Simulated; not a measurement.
# How the lattice of CaHg takes up heat

CaHg, cubic, space group Pm3̄m (No. 221), a = 3.718 Å. The phonons behind the curve were computed with PBEsol by density-functional perturbation theory on 4 × 4 × 4 wavevectors (a plane-wave cutoff of 420 eV and 12 × 12 × 12 k-points), at the computed lattice constants.

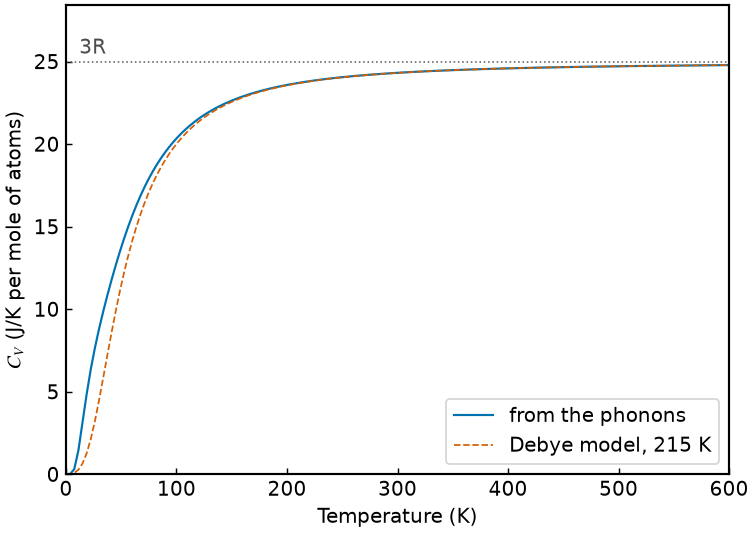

At 300 K the heat capacity is 24.3 J/K per mole of atoms, 97 % of the classical 3R = 24.9. Half of 3R is reached at 44 K and 90 % at 144 K. The highest phonon frequency is 184 cm⁻¹, which corresponds to 265 K: far below that temperature the stiffest modes are hardly excited. The dashed line is a Debye model with 215 K, taken from the second moment of the spectrum. It departs most near 26 K, where it is 4.4 J/K lower than the sum over the computed modes. The calculation is harmonic and at constant volume, so a measured heat capacity at constant pressure lies somewhat higher at high temperature.

The structure is taken as given: this run doesn't tell whether it is the form that the compound takes at room conditions.

Cost of the run (DFPT phonons, PBEsol, CaHg, 2 atoms, k-mesh 12×12×12, cutoff 420 eV, q-mesh 4×4×4): 12 min of wall time on 4 threads of Arm Neoverse N1, shared host.
